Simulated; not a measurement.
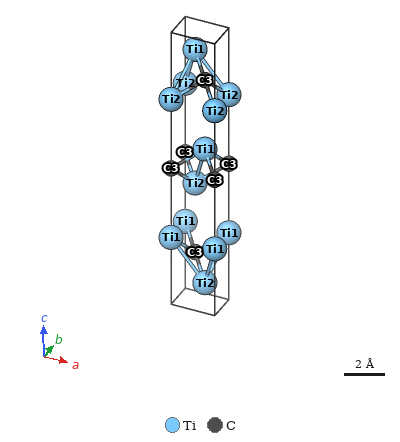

The input geometry (ball-and-stick view of the cell 3 times as large as that of the calculation, set on its symmetry axes, seen slightly off an axis; atoms are numbered from 1 in the order of the input). An atom can appear more than once, as a periodic image.

# Geometry relaxation, with input and output: Ti2C (part 1 of 2)

System: Ti2C (R-3m, 3 atoms in the cell).
Method: DFT PBEsol, scalar-relativistic, plane waves, PAW, no spin polarisation.

The structure derives from a Materials Project entry. It belongs to a series of runs on one base structure; here: cell and atoms relaxed tightly for response. Figures and captions count atoms from 1; the log counts them from 0 in places.

The input
```yaml
crystal:
  lattice:
    - [1.5264035956, 0.8812695268, 4.7727429381]
    - [-1.5264035956, 0.8812695268, 4.7727429381]
    - [0.0, -1.7625390537, 4.7727429381]
  atoms:
    - { symbol: Ti, position: [0.2458180107, 0.2458180107, 0.2458180107] }
    - { symbol: Ti, position: [0.7541819893, 0.7541819893, 0.7541819893] }
    - { symbol: C, position: [0.5, 0.5, 0.5] }
basis:
  ecutwfc: 420
kpoints:
  mp_grid: { grid: [18, 18, 18] }
hamiltonian:
  xc: pbesol
scf:
  occupations: { method: fermi_dirac, width: 0.15 }
output:
  forces: true
  stress: true
  eigenvalues: true
relax:
  adjacent_minimum: "off"
  f_tol: 0.001
  max_steps: 60
  cell: { stress_tol: 0.01 }
```

Hardware: 2 threads of Arm Neoverse V1, 24 GiB of memory available, shared host.

Command:
```bash
dft run input.yaml --threads 2 --pin off --max-ram 6144MiB --backend cpu --events-out ev --progress --plain --runs-dir out
```

What the program printed
```
basis.fft_grid_basis auto: the FFT boxes are laid along the combinations [[1, 0, -1], [0, 1, -1], [0, 0, 1]] of the cell's own vectors, 3.053, 3.053 and 5.088 Å long. The dense box has 24×24×36 points. Along the cell's own vectors, as sized, it would have 36×36×36, 2.25 times as many. Of the 12 symmetry operations that the crystal satisfies within crystal.symmetry.tolerance (time reversal apart; of a slab, those that keep its plane) the dense box along the cell's own vectors carries 12, and the one as laid loses 8 of those. basis.fft_grid_basis: typed keeps the cell's own vectors: state it where this run's energies or levels are differenced outside the engine with another run's, or held beside a run that keeps those vectors.
band count auto-derived: 19 (N_el = 28.0; filled up to band 14; 18 by the electrons, moments and atoms)
Engine: dft, aarch64-unknown-linux-gnu
Pseudopotentials: kind: paw
Pseudopotential: Ti, paw, valence charge 12, recommended cutoff 420 eV (normal), Ti.paw
Pseudopotential: C, paw, valence charge 4, recommended cutoff 420 eV (normal), C.paw
Functional definition: PBEsol
  exchange = pbesol_x
  correlation = pbesol_c
Crystal: 3 atoms, lattice volume = 38.521 Å³
Basis set: ecut = 420 eV, 735 PW (Γ), FFT grids on a1−a3, a2−a3, a3, exchange–correlation on 48×48×72 points (8 copies of the dense FFT grid, shifted against one another)
Bands: 19, of which v1, the nominal top of the filled ones, is band 14 counted from 1 (13 counted from 0)
Symmetry: 12 space group operations
Space group: R-3m (ITA 166), of the structure as read, at distance tolerance 3.4e-5 Å
k-points: 580 of 5832
Non-local potential: Ti, projectors of the file, l = 0: 3, l = 1: 2, l = 2: 3, l = 3: 1
Non-local potential: C, projectors of the file, l = 0: 2, l = 1: 2, l = 2: 1
PAW form: soft (Blöchl's): semilocal exchange-correlation on the pseudo side does not see the compensation charge
PAW frozen core: Ti, regenerated for the run's functional, and the local potential with it (the file was generated under x = pbe(κ = 0.804, μ = 0.2195149727645171), c = pbe(β = 0.06672455060314922))
PAW frozen core: C, regenerated for the run's functional, and the local potential with it (the file was generated under x = pbe(κ = 0.804, μ = 0.2195149727645171), c = pbe(β = 0.06672455060314922))
PAW one-centre angular grid: Ti, 590 points (default); XC on 64 Gauss nodes
PAW one-centre angular grid: C, 110 points (default); XC on 64 Gauss nodes
Initial density: superposition of atomic densities (neutral atoms: chi_scale 0, normalization atom), corrected by the library's trained network
Initial wavefunctions: pseudopotential atomic-orbital guess
Functional: x = pbesol(κ = 0.804, μ = 0.12345679012345678), c = pbesol(β = 0.046)
SCF iter   1: F=—  HF=-5196.679457 eV  |F-HF|=—  |Δ(HF+E_count)|=         —  Δρ=8.12e-3  dr2=1.97e-2  ethr=1.77e-3  ⟨swp⟩=4.3  Hψ=46693  notcnv=0
preconditioner: auto → Kerker (q_TF=auto, 2.587 Å⁻¹)  [metal: Δε(μ)=0.004 eV  Ē_g=5.778 eV  σ=0.150 eV  W_gap=0.01  n_scr=14 (ndim 8)  ℏωp=20.7 eV  f_vac=0.000  D(μ)=1.76/eV (n_scr^D=16)]
SCF iter   2: F=—  HF=-5196.674223 eV  |F-HF|=—  |Δ(HF+E_count)|=   5.23e-3  Δρ=4.23e-3  dr2=7.15e-3  ethr=7.05e-5  ⟨swp⟩=1.0  Hψ=15666  notcnv=0
SCF iter   3: F=—  HF=-5196.672345 eV  |F-HF|=—  |Δ(HF+E_count)|=   1.88e-3  Δρ=8.42e-4  dr2=6.24e-4  ethr=2.55e-5  ⟨swp⟩=2.1  Hψ=14205  notcnv=0
SCF iter   4: F=—  HF=-5196.672221 eV  |F-HF|=—  |Δ(HF+E_count)|=   1.24e-4  Δρ=2.91e-4  dr2=4.83e-5  ethr=2.23e-6  ⟨swp⟩=2.0  Hψ=14386  notcnv=0
SCF iter   5: F=—  HF=-5196.672209 eV  |F-HF|=—  |Δ(HF+E_count)|=   1.19e-5  Δρ=6.73e-5  dr2=2.63e-6  ethr=1.72e-7  ⟨swp⟩=2.0  Hψ=14286  notcnv=0
SCF iter   6: F=—  HF=-5196.672209 eV  |F-HF|=—  |Δ(HF+E_count)|=   4.07e-7  Δρ=1.78e-5  dr2=1.07e-7  ethr=9.39e-9  ⟨swp⟩=2.0  Hψ=14428  notcnv=0
SCF iter   7: F=-5196.672209 eV  HF=-5196.672209 eV  |F-HF|=4.77e-9  |Δ(HF+E_count)|=   2.36e-8  Δρ=5.78e-6  dr2=1.18e-8  ethr=3.57e-10  ⟨swp⟩=3.7  Hψ=31437  notcnv=0
SCF 1 converged in 7 iterations: F = -5196.672209 eV  dr2 = 1.18e-8
  greatest PAW one-centre occupation: 0.999 electrons in one spin orbital (limit 2), on the Ti atom at site 1 (counted from 0), in its partial waves of l = 0
relax step   1: F+E_penalty+E_count = -5196.67220892 eV  Δ(F+E_penalty+E_count) = +0.000e0 eV  max|allowed force component| = 2.108e-2 eV/Å  Δτ_max = 0.0000 Å  P = +0.416 GPa  Ω = 38.521 Å³  (7 SCF iters, dr2 threshold 1.00e-7 eV, accepted)
Crystal: 3 atoms, lattice volume = 38.722 Å³
Basis set: ecut = 420 eV, 737 PW (Γ), FFT grids on a1−a3, a2−a3, a3, exchange–correlation on 48×48×72 points (8 copies of the dense FFT grid, shifted against one another)
Initial density: handed on by an earlier stage of this run
Initial wavefunctions: those handed on with the density
iter 1 solved again at ethr=3.59e-7 eV; its pass at ethr=3.10e-3 eV (dr2=1.01e-4 eV) is discarded
SCF iter   1: F=—  HF=-5196.671980 eV  |F-HF|=—  |Δ(HF+E_count)|=         —  Δρ=6.62e-4  dr2=1.36e-4  ethr=3.59e-7  ⟨swp⟩=2.1  Hψ=65848  notcnv=0
preconditioner: auto → Kerker (q_TF=auto, 2.585 Å⁻¹)  [metal: Δε(μ)=0.008 eV  Ē_g=5.733 eV  σ=0.150 eV  W_gap=0.01  n_scr=14 (ndim 8)  ℏωp=20.7 eV  f_vac=0.000  D(μ)=1.83/eV (n_scr^D=16)]
SCF iter   2: F=—  HF=-5196.671953 eV  |F-HF|=—  |Δ(HF+E_count)|=   2.78e-5  Δρ=2.97e-4  dr2=3.69e-5  ethr=3.59e-7  ⟨swp⟩=2.0  Hψ=13942  notcnv=0
SCF iter   3: F=—  HF=-5196.671945 eV  |F-HF|=—  |Δ(HF+E_count)|=   7.32e-6  Δρ=8.44e-5  dr2=5.37e-6  ethr=1.32e-7  ⟨swp⟩=2.0  Hψ=12155  notcnv=0
SCF iter   4: F=—  HF=-5196.671944 eV  |F-HF|=—  |Δ(HF+E_count)|=   1.27e-6  Δρ=2.12e-5  dr2=3.88e-7  ethr=1.92e-8  ⟨swp⟩=2.0  Hψ=12287  notcnv=0
iter 5 did not close the SCF: its close was put off for the readings that it lacked (scf_convergence_deferred on its scf_iter line)
SCF iter   5: F=-5196.671944 eV  HF=-5196.671944 eV  |F-HF|=9.66e-9  |Δ(HF+E_count)|=   1.03e-7  Δρ=6.45e-6  dr2=1.65e-8  ethr=1.38e-9  ⟨swp⟩=2.0  Hψ=14398  notcnv=0
SCF iter   6: F=-5196.671944 eV  HF=-5196.671944 eV  |F-HF|=2.59e-10  |Δ(HF+E_count)|=   3.52e-9  Δρ=1.21e-6  dr2=4.85e-10  ethr=5.89e-11  ⟨swp⟩=2.0  Hψ=31397  notcnv=0
the search or the solves at the SCF's close seem to have found levels that the self-consistency loop had missed (the run counts 1). By its estimate they hold under 1e-12 electrons; where the run keeps them, the occupations were computed again with them
SCF 2 converged in 6 iterations: F = -5196.671944 eV  dr2 = 4.85e-10
relax step   2: F+E_penalty+E_count = -5196.67194382 eV  Δ(F+E_penalty+E_count) = +2.651e-4 eV  max|allowed force component| = 3.067e-2 eV/Å  Δτ_max = 0.0041 Å  P = -0.200 GPa  Ω = 38.722 Å³  energy of the carried Pulay correction = -1.766e-4 eV  (6 SCF iters, dr2 threshold 3.00e-7 eV, rejected (line search))
Crystal: 3 atoms, lattice volume = 38.615 Å³
iter 1 solved again at ethr=2.98e-7 eV; its pass at ethr=3.10e-3 eV (dr2=8.33e-5 eV) is discarded
SCF iter   1: F=—  HF=-5196.672314 eV  |F-HF|=—  |Δ(HF+E_count)|=         —  Δρ=4.42e-4  dr2=9.42e-5  ethr=2.98e-7  ⟨swp⟩=2.0  Hψ=64417  notcnv=0
preconditioner: auto → Kerker (q_TF=auto, 2.586 Å⁻¹)  [metal: Δε(μ)=0.012 eV  Ē_g=5.741 eV  σ=0.150 eV  W_gap=0.02  n_scr=14 (ndim 8)  ℏωp=20.7 eV  f_vac=0.000  D(μ)=1.82/eV (n_scr^D=16)]
SCF iter   2: F=—  HF=-5196.672297 eV  |F-HF|=—  |Δ(HF+E_count)|=   1.62e-5  Δρ=2.25e-4  dr2=3.57e-5  ethr=2.98e-7  ⟨swp⟩=1.3  Hψ=11262  notcnv=0
SCF iter   3: F=—  HF=-5196.672289 eV  |F-HF|=—  |Δ(HF+E_count)|=   8.90e-6  Δρ=5.06e-5  dr2=2.29e-6  ethr=1.27e-7  ⟨swp⟩=2.0  Hψ=13487  notcnv=0
SCF iter   4: F=—  HF=-5196.672288 eV  |F-HF|=—  |Δ(HF+E_count)|=   8.91e-7  Δρ=1.87e-5  dr2=2.67e-7  ethr=8.19e-9  ⟨swp⟩=2.1  Hψ=14848  notcnv=0
SCF iter   5: F=—  HF=-5196.672288 eV  |F-HF|=—  |Δ(HF+E_count)|=   6.91e-8  Δρ=5.26e-6  dr2=7.69e-9  ethr=9.55e-10  ⟨swp⟩=2.0  Hψ=14338  notcnv=0
SCF iter   6: F=—  HF=-5196.672288 eV  |F-HF|=—  |Δ(HF+E_count)|=   1.19e-9  Δρ=9.69e-7  dr2=3.94e-10  ethr=2.75e-11  ⟨swp⟩=2.0  Hψ=14248  notcnv=0
SCF iter   7: F=—  HF=-5196.672288 eV  |F-HF|=—  |Δ(HF+E_count)|=  1.13e-10  Δρ=2.69e-7  dr2=2.87e-11  ethr=1.41e-12  ⟨swp⟩=2.9  Hψ=18556  notcnv=0
SCF iter   8: F=—  HF=-5196.672288 eV  |F-HF|=—  |Δ(HF+E_count)|=  1.00e-11  Δρ=9.29e-8  dr2=3.34e-12  ethr=1.00e-12  ⟨swp⟩=1.0  Hψ=11020  notcnv=0
SCF iter   9: F=-5196.672288 eV  HF=-5196.672288 eV  |F-HF|=9.09e-13  |Δ(HF+E_count)|=  9.09e-13  Δρ=1.30e-8  dr2=6.94e-14  ethr=1.00e-12  ⟨swp⟩=4.1  Hψ=37509  notcnv=0
SCF 3 converged in 9 iterations: F = -5196.672288 eV  dr2 = 6.94e-14
relax step   3: F+E_penalty+E_count = -5196.67228764 eV  Δ(F+E_penalty+E_count) = -7.872e-5 eV  max|allowed force component| = 8.576e-3 eV/Å  Δτ_max = 0.0011 Å  P = +0.046 GPa  Ω = 38.615 Å³  energy of the carried Pulay correction = -8.303e-5 eV  (9 SCF iters, accepted)
Crystal: 3 atoms, lattice volume = 38.618 Å³
iter 1 solved again at ethr=2.20e-8 eV; its pass at ethr=3.10e-3 eV (dr2=6.17e-6 eV) is discarded
SCF iter   1: F=—  HF=-5196.672289 eV  |F-HF|=—  |Δ(HF+E_count)|=         —  Δρ=8.20e-5  dr2=6.00e-6  ethr=2.20e-8  ⟨swp⟩=1.0  Hψ=54765  notcnv=0
preconditioner: auto → Kerker (q_TF=auto, 2.586 Å⁻¹)  [metal: Δε(μ)=0.012 eV  Ē_g=5.740 eV  σ=0.150 eV  W_gap=0.02  n_scr=14 (ndim 8)  ℏωp=20.7 eV  f_vac=0.000  D(μ)=1.82/eV (n_scr^D=16)]
SCF iter   2: F=—  HF=-5196.672289 eV  |F-HF|=—  |Δ(HF+E_count)|=   1.33e-7  Δρ=3.48e-5  dr2=1.50e-6  ethr=2.14e-8  ⟨swp⟩=2.0  Hψ=12402  notcnv=0
SCF iter   3: F=—  HF=-5196.672288 eV  |F-HF|=—  |Δ(HF+E_count)|=   3.35e-7  Δρ=9.91e-6  dr2=1.60e-7  ethr=5.37e-9  ⟨swp⟩=2.0  Hψ=13458  notcnv=0
iter 4 did not close the SCF: its close was put off for the readings that it lacked (scf_convergence_deferred on its scf_iter line)
SCF iter   4: F=-5196.672288 eV  HF=-5196.672288 eV  |F-HF|=4.51e-9  |Δ(HF+E_count)|=   4.34e-8  Δρ=2.98e-6  dr2=6.04e-9  ethr=5.72e-10  ⟨swp⟩=2.0  Hψ=13996  notcnv=0
iter 5 did not close the SCF: its close was put off for the readings that it lacked (scf_convergence_deferred on its scf_iter line)
SCF iter   5: F=-5196.672288 eV  HF=-5196.672288 eV  |F-HF|=7.28e-11  |Δ(HF+E_count)|=   1.85e-9  Δρ=8.01e-7  dr2=2.12e-10  ethr=2.16e-11  ⟨swp⟩=2.0  Hψ=14689  notcnv=0
SCF iter   6: F=-5196.672288 eV  HF=-5196.672288 eV  |F-HF|=3.64e-12  |Δ(HF+E_count)|=  2.46e-11  Δρ=1.37e-7  dr2=8.57e-12  ethr=1.00e-12  ⟨swp⟩=1.8  Hψ=30612  notcnv=0
SCF 4 converged in 6 iterations: F = -5196.672288 eV  dr2 = 8.57e-12
relax step   4: F+E_penalty+E_count = -5196.67228837 eV  Δ(F+E_penalty+E_count) = -7.336e-7 eV  max|allowed force component| = 1.951e-3 eV/Å  Δτ_max = 0.0003 Å  P = +0.006 GPa  Ω = 38.618 Å³  energy of the carried Pulay correction = -8.563e-5 eV  (6 SCF iters, dr2 threshold 6.80e-9 eV, accepted)
iter 1 solved again at ethr=1.70e-9 eV; its pass at ethr=3.10e-3 eV (dr2=4.75e-7 eV) is discarded
SCF iter   1: F=—  HF=-5196.672288 eV  |F-HF|=—  |Δ(HF+E_count)|=         —  Δρ=2.23e-5  dr2=4.62e-7  ethr=1.70e-9  ⟨swp⟩=1.0  Hψ=54786  notcnv=0
SCF iter   2: F=—  HF=-5196.672289 eV  |F-HF|=—  |Δ(HF+E_count)|=   9.76e-7  Δρ=1.05e-5  dr2=1.36e-7  ethr=1.65e-9  ⟨swp⟩=1.7  Hψ=11631  notcnv=0
SCF iter   3: F=—  HF=-5196.672289 eV  |F-HF|=—  |Δ(HF+E_count)|=   3.20e-8  Δρ=2.77e-6  dr2=1.20e-8  ethr=4.86e-10  ⟨swp⟩=2.0  Hψ=13508  notcnv=0
SCF iter   4: F=—  HF=-5196.672289 eV  |F-HF|=—  |Δ(HF+E_count)|=   3.28e-9  Δρ=8.46e-7  dr2=4.15e-10  ethr=4.27e-11  ⟨swp⟩=2.0  Hψ=14011  notcnv=0
iter 5 did not close the SCF: its close was put off for the readings that it lacked (scf_convergence_deferred on its scf_iter line)
SCF iter   5: F=-5196.672289 eV  HF=-5196.672289 eV  |F-HF|=8.19e-12  |Δ(HF+E_count)|=  1.28e-10  Δρ=2.39e-7  dr2=1.84e-11  ethr=1.48e-12  ⟨swp⟩=2.0  Hψ=14806  notcnv=0
SCF iter   6: F=-5196.672289 eV  HF=-5196.672289 eV  |F-HF|=1.82e-12  |Δ(HF+E_count)|=  2.73e-12  Δρ=4.43e-8  dr2=9.16e-13  ethr=1.00e-12  ⟨swp⟩=2.0  Hψ=32297  notcnv=0
SCF 5 converged in 6 iterations: F = -5196.672289 eV  dr2 = 9.16e-13
```
